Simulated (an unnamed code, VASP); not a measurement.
**Cross-check of Ag2O between VASP and the unnamed code**

One calculation is typed for both programs; each brings its own data sets and cutoff. How far apart do they land? The structure shown is frame 180 of VASP's trajectory.

Main program and level: unnamed code; plane waves, with VASP 6.6.1 beside it; single point at PBE with D3(BJ).

## (1) Starting point

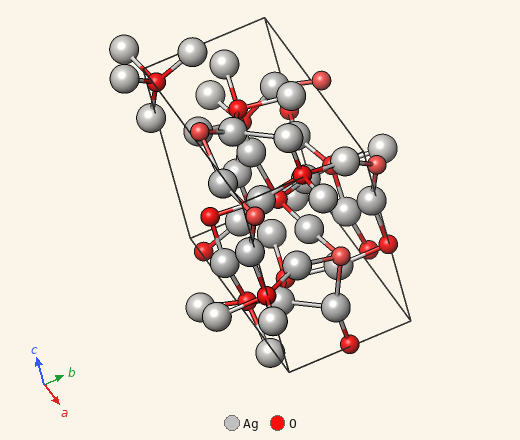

The cell as given, slightly off an axis (silver light grey, oxygen red). Some periodic images of atoms are drawn too.

## (2) VASP: dynamics, PBE with D3(BJ)

This run makes the geometry at which the two programs are then compared.

Lines of VASP's logs that name or quote its potential files are left out.

File INCAR:

```
SYSTEM = Ag2O
PREC = Normal
ENCUT = 340
EDIFF = 1E-04
NELM = 120
ISMEAR = -1
SIGMA = 0.0776
LREAL = Auto
ALGO = VeryFast
GGA = PE
IVDW = 12
NBANDS = 138
LWAVE = .FALSE.
LCHARG = .FALSE.
NCORE = 4
IBRION = 0
NSW = 180
POTIM = 1
TEBEG = 300
TEEND = 900
ISYM = 0
ISIF = 2
NELMIN = 4
MAXMIX = 40
NBLOCK = 5
RANDOM_SEED = 287688 0 0
NWRITE = 1
MDALGO = 0
SMASS = -1
```

File POSCAR:

```
Ag2O
1.0
   -4.7565278318      4.7565278318      4.7565278318
    4.7565278318     -4.7565278318      4.7565278318
    4.7565278318      4.7565278318     -4.7565278318
Ag O
16 8
Direct
    0.5000000000      0.7500000000      0.5000000000
    0.0000000000      0.2500000000      0.5000000000
    0.0000000000      0.7500000000      0.0000000000
    0.5000000000      0.2500000000      0.0000000000
    0.5000000000      0.5000000000      0.7500000000
    0.0000000000      0.0000000000      0.7500000000
    0.0000000000      0.5000000000      0.2500000000
    0.5000000000      0.0000000000      0.2500000000
    0.7500000000      0.5000000000      0.5000000000
    0.2500000000      0.0000000000      0.5000000000
    0.2500000000      0.5000000000      0.0000000000
    0.7500000000      0.0000000000      0.0000000000
    0.2500000000      0.2500000000      0.2500000000
    0.7500000000      0.7500000000      0.2500000000
    0.7500000000      0.2500000000      0.7500000000
    0.2500000000      0.7500000000      0.7500000000
    0.5000000000      0.5000000000      0.5000000000
    0.0000000000      0.0000000000      0.5000000000
    0.0000000000      0.5000000000      0.0000000000
    0.5000000000      0.0000000000      0.0000000000
    0.0000000000      0.0000000000      0.0000000000
    0.5000000000      0.5000000000      0.0000000000
    0.5000000000      0.0000000000      0.5000000000
    0.0000000000      0.5000000000      0.5000000000
```

File KPOINTS:

```
Automatic mesh
0
Gamma
2 2 2
0 0 0
```

The projector-augmented-wave data sets are Ag and O (PBE family, release 64).

Command:

```console
mpirun -np 4 vasp_std
```

Numbers of over 12 decimals in the logs are rounded to 6 here.

Log:

```text
[banner, memory and clock lines left out]
running    4 mpi-ranks, on    1 nodes
 distrk:  each k-point on    4 cores,    1 groups
 distr:  one band on    4 cores,    1 groups

 POSCAR found type information on POSCAR AgO
 POSCAR found :  2 types and      24 ions
 LDA part: xc-table for (Slater+PW92), standard interpolation
 POSCAR, INCAR and KPOINTS ok, starting setup
 FFT: planning ... GRIDC
 FFT: planning ... GRID_SOFT
 FFT: planning ... GRID
 WAVECAR not read
 prediction of wavefunctions initialized - no I/O
 entering main loop
       N       E                     dE             d eps       ncg     rms          rms(c)
RMM:   1     0.209514420256E+04    0.20951E+04   -0.73613E+04  1104   0.996E+02
RMM:   2     0.502050035666E+03   -0.15931E+04   -0.17989E+04  1104   0.290E+02
RMM:   3     0.866547477174E+02   -0.41540E+03   -0.43888E+03  1104   0.130E+02
RMM:   4    -0.489958468768E+02   -0.13565E+03   -0.10486E+03  1104   0.704E+01
RMM:   5    -0.874285754059E+02   -0.38433E+02   -0.27539E+02  1104   0.349E+01
RMM:   6    -0.975087148976E+02   -0.10080E+02   -0.77194E+01  1104   0.176E+01
RMM:   7    -0.100248294034E+03   -0.27396E+01   -0.22671E+01  1104   0.913E+00
RMM:   8    -0.101056959587E+03   -0.80867E+00   -0.67871E+00  1104   0.470E+00
RMM:   9    -0.101304022138E+03   -0.24706E+00   -0.22498E+00  2228   0.245E+00
RMM:  10    -0.101375444850E+03   -0.71423E-01   -0.69701E-01  2237   0.108E+00
RMM:  11    -0.101385908032E+03   -0.10463E-01   -0.95659E-02  2252   0.480E-01
RMM:  12    -0.101388752190E+03   -0.28442E-02   -0.28709E-02  2197   0.223E-01    0.396E+01
RMM:  13    -0.880816105031E+02    0.13307E+02   -0.75885E+01  3991   0.191E+01    0.283E+01
RMM:  14    -0.863734026067E+02    0.17082E+01   -0.65064E+00  3469   0.575E+00    0.161E+01
RMM:  15    -0.861578934787E+02    0.21551E+00   -0.21154E-01  2393   0.145E+00    0.274E-01
RMM:  16    -0.861581086848E+02   -0.21521E-03   -0.58389E-03  2208   0.240E-01    0.139E-01
RMM:  17    -0.861587233550E+02   -0.61467E-03   -0.99704E-04  2043   0.984E-02    0.676E-02
RMM:  18    -0.861588341330E+02   -0.11078E-03   -0.19081E-04  1374   0.372E-02    0.260E-02
RMM:  19    -0.861588420335E+02   -0.79005E-05   -0.49436E-05  1250   0.150E-02
      1 T=   303. E= -.92800421E+02 F= -.93702230E+02 E0= -.93677154E+02  EK= 0.90181E+00 SP= 0.00E+00 SK= 0.00E+00
[... from here on, the cycles between the ionic steps are left out ...]
      2 T=   302. E= -.92800798E+02 F= -.93699063E+02 E0= -.93673985E+02  EK= 0.89827E+00 SP= 0.00E+00 SK= 0.00E+00
      3 T=   299. E= -.92801193E+02 F= -.93689450E+02 E0= -.93664365E+02  EK= 0.88826E+00 SP= 0.00E+00 SK= 0.00E+00
      4 T=   294. E= -.92801156E+02 F= -.93673760E+02 E0= -.93648664E+02  EK= 0.87260E+00 SP= 0.00E+00 SK= 0.00E+00
      5 T=   286. E= -.92801042E+02 F= -.93652697E+02 E0= -.93627585E+02  EK= 0.85165E+00 SP= 0.00E+00 SK= 0.00E+00
    169 T=   821. E= -.88123786E+02 F= -.90563351E+02 E0= -.90528016E+02  EK= 0.24396E+01 SP= 0.00E+00 SK= 0.00E+00
    170 T=   811. E= -.88123744E+02 F= -.90534635E+02 E0= -.90499309E+02  EK= 0.24109E+01 SP= 0.00E+00 SK= 0.00E+00
    171 T=   870. E= -.87922361E+02 F= -.90508869E+02 E0= -.90473567E+02  EK= 0.25865E+01 SP= 0.00E+00 SK= 0.00E+00
    172 T=   862. E= -.87921773E+02 F= -.90485008E+02 E0= -.90449750E+02  EK= 0.25632E+01 SP= 0.00E+00 SK= 0.00E+00
    173 T=   855. E= -.87921793E+02 F= -.90464559E+02 E0= -.90429360E+02  EK= 0.25428E+01 SP= 0.00E+00 SK= 0.00E+00
    174 T=   850. E= -.87921763E+02 F= -.90447745E+02 E0= -.90412619E+02  EK= 0.25260E+01 SP= 0.00E+00 SK= 0.00E+00
    175 T=   845. E= -.87921737E+02 F= -.90434820E+02 E0= -.90399780E+02  EK= 0.25131E+01 SP= 0.00E+00 SK= 0.00E+00
    176 T=   887. E= -.87789809E+02 F= -.90425868E+02 E0= -.90390922E+02  EK= 0.26361E+01 SP= 0.00E+00 SK= 0.00E+00
    177 T=   885. E= -.87789710E+02 F= -.90420467E+02 E0= -.90385629E+02  EK= 0.26308E+01 SP= 0.00E+00 SK= 0.00E+00
    178 T=   884. E= -.87789656E+02 F= -.90418795E+02 E0= -.90384073E+02  EK= 0.26291E+01 SP= 0.00E+00 SK= 0.00E+00
    179 T=   885. E= -.87789604E+02 F= -.90420840E+02 E0= -.90386241E+02  EK= 0.26312E+01 SP= 0.00E+00 SK= 0.00E+00
Information: wavefunction orthogonal band  138  0.8978
Information: wavefunction orthogonal band  137  0.8708
Information: wavefunction orthogonal band  137  0.8478
Information: wavefunction orthogonal band  138  0.8889
 bond charge predicted
 prediction of wavefunctions
       N       E                     dE             d eps       ncg     rms          rms(c)
RMM:   1    -0.828803051136E+02   -0.57143E-02   -0.37043E-03  2150   0.965E-02    0.613E-03
RMM:   2    -0.828803320913E+02   -0.26978E-04   -0.38479E-04  1517   0.356E-02    0.159E-03
RMM:   3    -0.828803385221E+02   -0.64308E-05   -0.65936E-05  1205   0.141E-02    0.121E-03
RMM:   4    -0.828803395890E+02   -0.10669E-05   -0.10751E-05   663   0.681E-03
    180 T=   887. E= -.87789604E+02 F= -.90426593E+02 E0= -.90392122E+02  EK= 0.26370E+01 SP= 0.00E+00 SK= 0.00E+00
Information: wavefunction orthogonal band  136  0.8633
Information: wavefunction orthogonal band  136  0.8693
Information: wavefunction orthogonal band  135  0.8989
Information: wavefunction orthogonal band  137  0.8713
 bond charge predicted
 prediction of wavefunctions
 wavefunctions rotated
```

Hardware: 4 MPI ranks of Intel Xeon Platinum 8259CL at 2.50GHz (Skylake/Cascade Lake), shared host.

From OUTCAR (step 2):

```text
ion  position               nearest neighbor table
   1  0.500  0.750  0.500-  17 2.06  23 2.06   8 3.36   9 3.36  10 3.36  12 3.36  14 3.36  15 3.36
                            16 3.36   5 3.36   6 3.36  11 3.36  13 3.36   7 3.36
   2  0.000  0.250  0.500-  18 2.06  24 2.06   7 3.36   9 3.36  10 3.36  11 3.36  13 3.36  15 3.36
                            16 3.36   5 3.36   6 3.36  12 3.36  14 3.36   8 3.36
   3  0.000  0.750  0.000-  19 2.06  21 2.06   8 3.36  10 3.36  11 3.36  12 3.36  13 3.36  14 3.36
                            16 3.36   6 3.36   7 3.36   9 3.36  15 3.36   5 3.36
   4  0.500  0.250  0.000-  20 2.06  22 2.06   8 3.36   9 3.36  11 3.36  12 3.36  13 3.36  14 3.36
                            15 3.36   5 3.36   7 3.36  10 3.36  16 3.36   6 3.36
   5  0.500  0.500  0.750-  17 2.06  22 2.06   4 3.36   9 3.36  11 3.36  12 3.36  14 3.36  15 3.36
                            16 3.36   1 3.36   3 3.36  13 3.36  10 3.36   2 3.36
   6  0.000  0.000  0.750-  18 2.06  21 2.06   4 3.36  10 3.36  11 3.36  12 3.36  13 3.36  15 3.36
                            16 3.36   2 3.36   3 3.36  14 3.36   9 3.36   1 3.36
   7  0.000  0.500  0.250-  19 2.06  24 2.06   3 3.36   9 3.36  10 3.36  11 3.36  13 3.36  14 3.36
                            16 3.36   1 3.36   2 3.36  15 3.36  12 3.36   4 3.36
   8  0.500  0.000  0.250-  20 2.06  23 2.06   4 3.36   9 3.36  10 3.36  12 3.36  13 3.36  14 3.36
                            15 3.36   1 3.36   2 3.36  16 3.36  11 3.36   3 3.36
   9  0.750  0.500  0.500-  17 2.06  24 2.06   3 3.36   5 3.36   6 3.36   7 3.36  14 3.36  15 3.36
                            16 3.36   1 3.36   2 3.36   4 3.36   8 3.36  13 3.36
  10  0.250  0.000  0.500-  18 2.06  23 2.06   4 3.36   5 3.36   6 3.36   8 3.36  13 3.36  15 3.36
                            16 3.36   1 3.36   2 3.36   3 3.36   7 3.36  14 3.36
  11  0.250  0.500  0.000-  19 2.06  22 2.06   4 3.36   5 3.36   7 3.36   8 3.36  13 3.36  14 3.36
                            16 3.36   1 3.36   3 3.36   2 3.36   6 3.36  15 3.36
  12  0.750  0.000  0.000-  20 2.06  21 2.06   4 3.36   6 3.36   7 3.36   8 3.36  13 3.36  14 3.36
                            15 3.36   2 3.36   3 3.36   1 3.36   5 3.36  16 3.36
  13  0.250  0.250  0.250-  17 2.06  21 2.06   4 3.36   5 3.36   7 3.36   8 3.36   9 3.36  10 3.36
                            11 3.36   1 3.36   2 3.36   6 3.36   3 3.36  12 3.36
  14  0.750  0.750  0.250-  18 2.06  22 2.06   3 3.36   6 3.36   7 3.36   8 3.36   9 3.36  10 3.36
                            12 3.36   1 3.36   2 3.36   5 3.36   4 3.36  11 3.36
  15  0.750  0.250  0.750-  19 2.06  23 2.06   4 3.36   5 3.36   6 3.36   7 3.36   9 3.36  11 3.36
                            12 3.36   2 3.36   3 3.36   8 3.36   1 3.36  10 3.36
  16  0.250  0.750  0.750-  20 2.06  24 2.06   4 3.36   5 3.36   6 3.36   8 3.36  10 3.36  11 3.36
                            12 3.36   1 3.36   3 3.36   7 3.36   2 3.36   9 3.36
  17  0.500  0.500  0.500-   1 2.06   5 2.06   9 2.06  13 2.06
  18  0.000  0.000  0.500-   2 2.06   6 2.06  10 2.06  14 2.06
  19  0.000  0.500  0.000-   3 2.06   7 2.06  11 2.06  15 2.06
  20  0.500  0.000  0.000-   4 2.06   8 2.06  12 2.06  16 2.06
  21  0.000  0.000  0.000-   3 2.06   6 2.06  12 2.06  13 2.06
  22  0.500  0.500  0.000-   4 2.06   5 2.06  11 2.06  14 2.06
  23  0.500  0.000  0.500-   1 2.06   8 2.06  10 2.06  15 2.06
  24  0.000  0.500  0.500-   2 2.06   7 2.06   9 2.06  16 2.06

 Found      8 irreducible k-points:

   k-points           NKPTS =      8   k-points in BZ     NKDIM =      8   number of bands    NBANDS=    138

   dimension x,y,z NGX =    40 NGY =   40 NGZ =   40
   dimension x,y,z NGXF=    80 NGYF=   80 NGZF=   80

   ENCUT  =  340.0 eV  24.99 Ry    5.00 a.u.  12.39 12.39 12.39*2*pi/ulx,y,z

   NELECT =     224.0000    total number of electrons

 k-points in reciprocal lattice and weights: Automatic mesh
   0.00000000  0.00000000  0.00000000       0.125
   0.50000000  0.00000000  0.00000000       0.125
   0.00000000  0.50000000  0.00000000       0.125
   0.00000000  0.00000000  0.50000000       0.125
   0.50000000  0.00000000  0.50000000       0.125
   0.50000000  0.50000000  0.00000000       0.125
   0.00000000  0.50000000  0.50000000       0.125
   0.50000000  0.50000000  0.50000000       0.125

 Edisp (eV)   -7.54625

 average (electrostatic) potential at core
       1 -74.2074       2 -73.7313       3 -73.8104       4 -73.8779       5 -73.7294
       6 -73.8293       7 -74.2370       8 -74.0953       9 -73.9655      10 -73.6110
      11 -73.8778      12 -73.7963      13 -73.8739      14 -73.8084      15 -74.0038
      16 -73.7517      17 -71.4433      18 -71.0388      19 -71.7479      20 -71.2654
      21 -71.3079      22 -71.1119      23 -71.7992      24 -71.2448

 E-fermi :   4.1864

 k-point     1 :       0.0000    0.0000    0.0000
  band No.  band energies     occupation
    ...
    109       3.7612      1.99169
    110       3.8375      1.97794
    111       3.9576      1.90031
    112       3.9877      1.85657
    113       4.1147      1.43167
    114       5.7782      0.00000
    115       5.9577      0.00000
    116       6.0708      0.00000
    117       6.2291      0.00000
    118       6.4193      0.00000
    ...

 k-point     2 :       0.5000    0.0000    0.0000
  band No.  band energies     occupation
    ...
    108       3.6505      1.99800
    109       3.6599      1.99774
    110       3.7191      1.99516
    111       3.7912      1.98779
    112       4.0324      1.75830
    113       5.0316      0.00004
    114       5.1235      0.00001
    115       5.9420      0.00000
    116       6.1402      0.00000
    117       6.3926      0.00000
    ...

 k-point     3 :       0.0000    0.5000    0.0000
  band No.  band energies     occupation
    ...
    108       3.5627      1.99935
    109       3.6757      1.99723
    110       3.7106      1.99566
    111       3.8262      1.98089
    112       4.0009      1.83221
    113       4.9696      0.00008
    114       5.1289      0.00001
    115       6.0298      0.00000
    116       6.2359      0.00000
    117       6.3533      0.00000
    ...

 Edisp (eV)   -7.54625

  Total     -24.87198   -22.61381   -22.28650     0.95772     2.10876    -1.45241
  in kB     -92.57439   -84.16939   -82.95113     3.56466     7.84887    -5.40590
  external pressure =      -86.56 kB  Pullay stress =        0.00 kB

  energy-cutoff  :      340.00
  volume of cell :      430.46
      direct lattice vectors                 reciprocal lattice vectors
    -4.756527832  4.756527832  4.756527832     0.000000000  0.105118695  0.105118695
     4.756527832 -4.756527832  4.756527832     0.105118695  0.000000000  0.105118695
     4.756527832  4.756527832 -4.756527832     0.105118695  0.105118695  0.000000000

 POSITION                                       TOTAL-FORCE (eV/Angst)
 -----------------------------------------------------------------------------------
      3.64399      1.26330      3.46072        -1.219595      0.960641     -0.914254
     -0.76227      5.71771      3.53116        -0.569870      0.244705      0.210935
      3.82683     -3.42658      3.96635         0.402292     -0.518307     -0.302909
     -1.50457      1.77306      3.96666         0.876566     -1.995180     -0.735032
      3.38607      3.53406      0.66330        -0.392707     -0.448639      0.799203
      3.39370      2.95109      5.98858        -0.520883     -0.456512      0.751210
     -1.29382      3.35225      5.92912         1.376841      2.234623     -0.205576
      3.38587     -0.57603      5.72946        -0.681832     -0.909181      1.136434
      1.24660      3.69108      3.84927         0.071348      0.039693      0.112096
      5.66570     -1.05393      2.88583         0.883907     -0.870902     -0.304956
      1.58289     -1.09104      3.23553        -1.116753      0.609298      0.969455
      0.80583      8.01051     -0.73256         0.351147      0.626480     -0.152753
      1.10216      1.14061      1.49711        -0.339869     -0.240237     -0.057847
      0.92614      0.74755      5.90761        -0.048669      0.377301     -0.027859
      1.26191      5.53751      1.32914        -0.130068      0.104707     -0.389078
      6.63431      1.74299      1.00333        -1.202636     -0.701657      0.105271
      2.20033      2.54078      2.44654         1.461052      0.158434     -0.573328
     -2.54162      6.55515      2.61599        -0.442541     -0.012520     -0.613642
      2.54105      6.79502      2.39243         0.204467     -1.132702      0.708660
     -2.25392      3.01201      2.51051        -0.616294      1.013256      0.195043
      4.47611      4.60563     -4.05155         0.429773      0.457510     -1.054921
      4.60392      4.67362     -0.57908         0.222353      0.475875      0.411385
      4.82316     -0.00197      4.48102         1.370237      0.249724     -0.191500
      5.13906      0.23461      0.44684        -0.349908     -0.307597      0.122851
 -----------------------------------------------------------------------------------
    total drift:                                0.018356     -0.041186     -0.001113

  FREE ENERGIE OF THE ION-ELECTRON SYSTEM (eV)
  ---------------------------------------------------
  free  energy   TOTEN  =       -90.4265931423 eV

  energy  without entropy=      -90.3576503286  energy(sigma->0) =      -90.39212174

[... 3 further parts left out ...]
```

[end of part 1 of 2]

[Lines on the potential files, build, host, timing and source positions are cut from VASP's logs without a mark.]

[Logs are printed without paths, hosts, clocks, repeated set-up lines and the standing remarks that a program may print on its own settings, such as how far it seeks lower states.]

[Hosts, paths, dates, database ids (printed as entryN), source tags and the programs' standing remarks are cut or masked in the printed files.]
